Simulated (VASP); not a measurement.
# Band structure of TiO₂ by rev-vdW-DF2 and TB-mBJ

Rutile (TiO₂) in the tetragonal space group P4₂/mnm; a = 4.614 Å and c = 2.962 Å. The same cell and path were run with rev-vdW-DF2 and TB-mBJ in VASP. Each set has its zero at its own valence-band top.

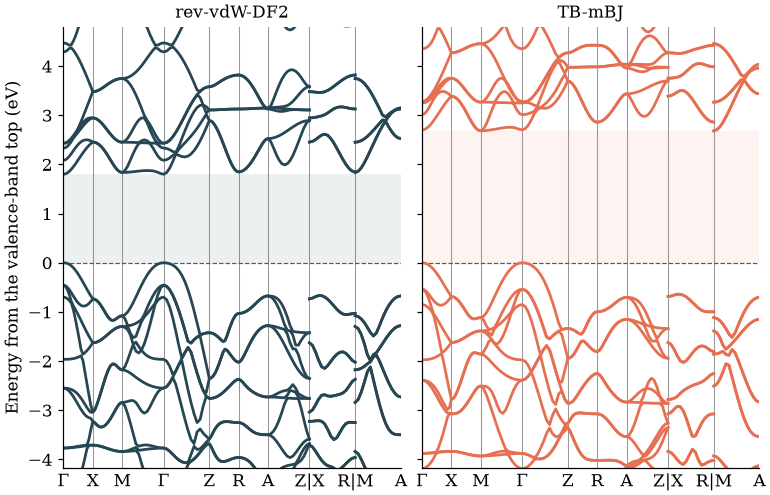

| functional | gap on the path (eV) | smallest vertical gap (eV) | valence top | conduction bottom |
| --- | --- | --- | --- | --- |
| rev-vdW-DF2 | 1.80 | 1.80 | Γ | Γ |
| TB-mBJ | 2.68 | 2.70 | Γ | M |

TB-mBJ gives the widest gap on this path, 2.68 eV, and rev-vdW-DF2 the narrowest, 1.80 eV: 0.88 eV apart. The place of a band edge changes with the functional, as the table shows.

Values given without a source come from calculations.

Measured cost of the runs behind these results (VASP, SCF and bands, TiO2, 6 atoms, k-mesh 4×4×7, cutoff 520 eV), all on 4 MPI ranks of AMD EPYC 9R45 (Zen 5), shared host:

| level | wall time |
| --- | --- |
| rev-vdW-DF2 | 79 s |
| TB-mBJ | 79 s |
